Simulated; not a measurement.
# Relaxation around Pb on the Th site in ThCl₄

Pb on the Th site in ThCl₄, a crystal with space group I4₁/amd: neutral, in a supercell of 40 atoms. The atoms were relaxed with PBEsol.

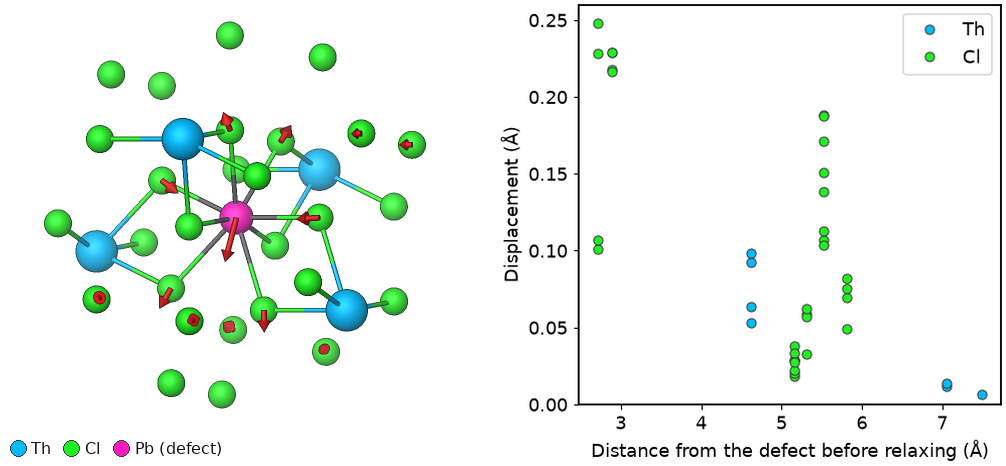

Left: the surroundings of the defect before relaxing, with arrows 3 times as long as the displacements. Right: how far each other atom moves.

The nearest neighbours of the Pb atom are eight Cl. Some of them move toward it and others away: Cl from 2.71–2.89 Å to 2.56–3.50 Å. Pb itself leaves the site's centre by 0.44 Å. The largest displacement of another atom is 0.25 Å; beyond 5.6 Å, half the shortest distance between a defect and its periodic image, no atom moves by more than 0.09 Å.

Measured cost: 2 min on 4 threads of Arm Neoverse V2, shared host (relaxation of atoms, PBEsol, Th7PbCl32, 40 atoms, k-mesh 1×1×1, cutoff 420 eV).
